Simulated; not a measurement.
# ZrBeB(100) (P-6m2 bulk, the cell from a database of computed structures, not from a measurement, 12 atomic planes (those closer than 0.6 Å count as one), 11 Å, Zr-terminated): simulated STM

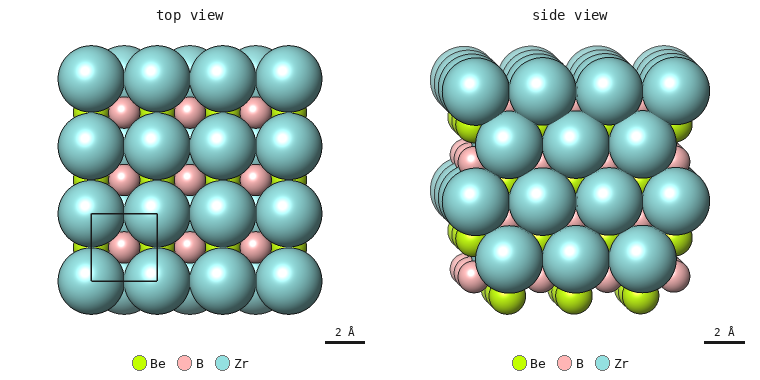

The relaxed structure from above and from the side.

These are results of DFT PBEsol, scalar-relativistic, plane waves, PAW, not measurements. Cutoff 420 eV, 17 × 17 k-points, Gaussian smearing 0.1 eV, dipole correction. The slab is a cut without reconstruction beyond its cell, at the source's lattice constants, with its lower half held fixed and the rest relaxed. No spin polarisation. The run couldn't confirm all of its levels under its output density. The run warns that the functional's potential is rough in the thin density of the vacuum, where the tip is; weak contrasts and barriers may feel it.

Tersoff–Hamann simulation (s-wave tip); biases are sample biases. Bias windows are sharp sums over the levels of the k mesh.

```yaml
crystal:
  lattice:
    - [3.41327, 0.00000, 0.00000]
    - [0.00000, 3.49602, 0.00000]
    - [0.00000, 0.00000, 27.83858]
  atoms:
    - { symbol: Be, position: [0.50000, 0.50000, 0.30533] }
    - { symbol: B, position: [0.00000, 0.50000, 0.34073] }
    - { symbol: Zr, position: [0.50000, 0.00000, 0.37612] }
    - { symbol: Be, position: [0.00000, 0.50000, 0.41151] }
    - { symbol: B, position: [0.50000, 0.50000, 0.44691] }
    - { symbol: Zr, position: [0.00000, 0.00000, 0.48230] }
    - { symbol: Be, position: [0.50000, 0.50000, 0.51675] }
    - { symbol: B, position: [0.00000, 0.50000, 0.55139] }
    - { symbol: Zr, position: [0.50000, 0.00000, 0.58705] }
    - { symbol: Be, position: [0.00000, 0.50000, 0.62100] }
    - { symbol: B, position: [0.50000, 0.50000, 0.65824] }
    - { symbol: Zr, position: [0.00000, 0.00000, 0.68516] }
```

### 1. One image

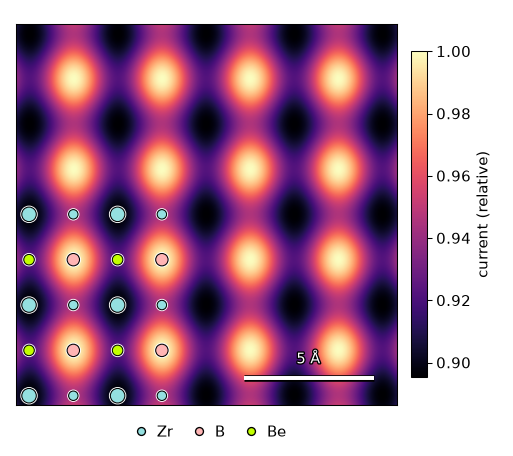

Constant-height image 4.0 Å above the topmost atom of this surface, sample bias −2.00 V. The atoms seen from above are drawn over one corner (deeper ones smaller).

> Which atoms or sites appear bright, which dark, and how strong is the contrast?

The brightest spots lie over the B atoms 0.7 Å below the top plane; the darkest points are over the top Zr atoms. The brightest point carries 1.1 times the current of the darkest. So weak a contrast (1.12 times) depends on the k-mesh and on the tip.

### 2. Approach curves

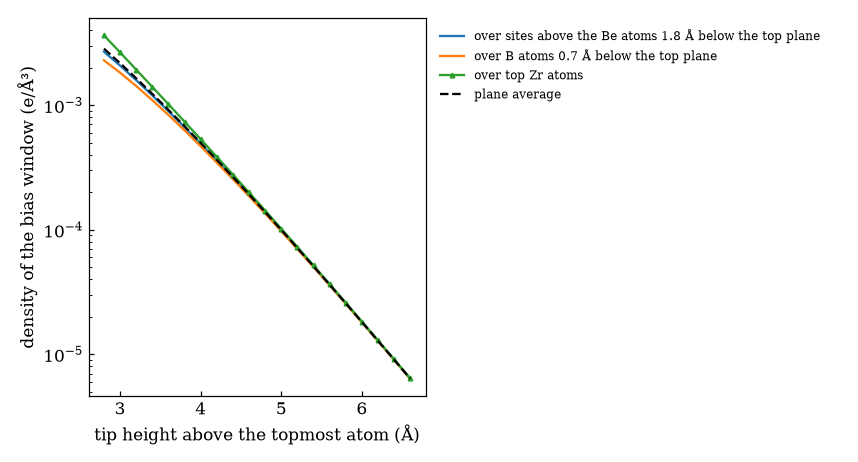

Approach curves over this surface at a sample bias of +0.50 V.

> How fast does the current decay, and what apparent barrier height does that imply?

Near 4 Å the plane average falls as exp(−1.55 z/Å), a factor of 4.7 per ångström, which gives an apparent barrier of 2.3 eV (0.952 eV Å² times the slope squared). The vacuum level lies 3.09 eV above zero bias. The upper edge of the window lies 2.59 eV under it. The curve is still bending at 4 Å, since the potential hasn't yet risen to the vacuum level: further out the slope reaches 1.74 per Å, an apparent barrier of 2.9 eV. That far value is close to 2.59 eV. At 4 Å the 0.25 eV of states nearest the upper edge carry 42 % of the density.

### 3. Bias series

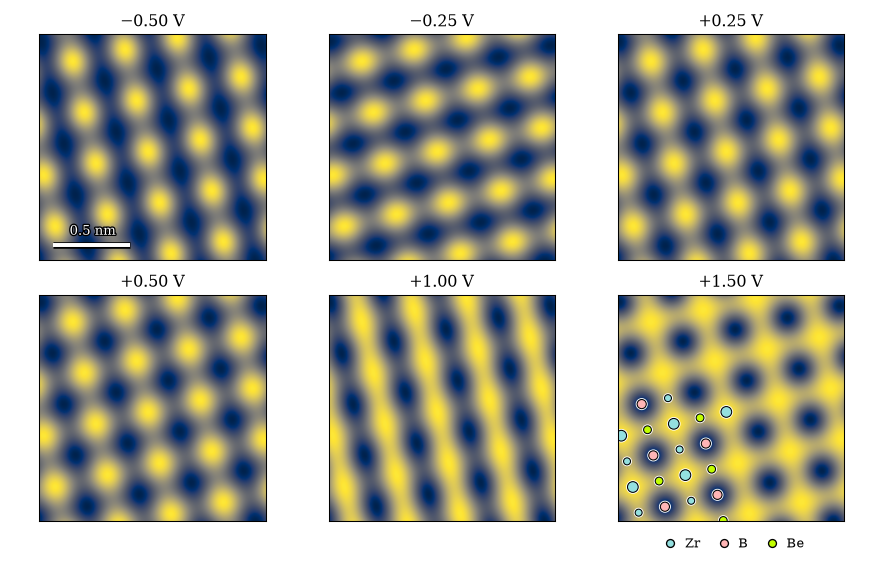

Constant-current images of this surface at 6 sample biases, each on its own colour scale; the last has the atoms seen from above drawn over one corner (deeper ones smaller).

> How do the images change with bias?

| bias | set point (e/Å³) | corrugation | brightest over |
| --- | --- | --- | --- |
| −0.50 V | 7.6 × 10⁻⁵ | 5 pm | top Zr atoms |
| −0.25 V | 5.5 × 10⁻⁵ | 6 pm | top Zr atoms |
| +0.25 V | 2.9 × 10⁻⁴ | 8 pm | top Zr atoms |
| +0.50 V | 5.0 × 10⁻⁴ | 8 pm | top Zr atoms |
| +1.00 V | 9.9 × 10⁻⁴ | 9 pm | top Zr atoms |
| +1.50 V | 1.4 × 10⁻³ | 10 pm | top Zr atoms |

The slab has states at the Fermi level, so this model gives a current down to small biases. Its work function (top face) is 3.09 eV.

The weakest contrasts here depend on the k mesh and on the tip.

Time and hardware: of two timed runs behind this (inputs of 12 atoms), the shorter took 3.4 min of wall time and the longer 3.7 min, on one thread of Arm Neoverse V1. Of these: PBEsol relaxation, 3.4 min. Launch command: `dft run input.yaml --threads 1 --pin off --max-ram 2211MiB --backend cpu --events-out ev --progress --plain --runs-dir out`. The hosts were shared, and the program was a development build.
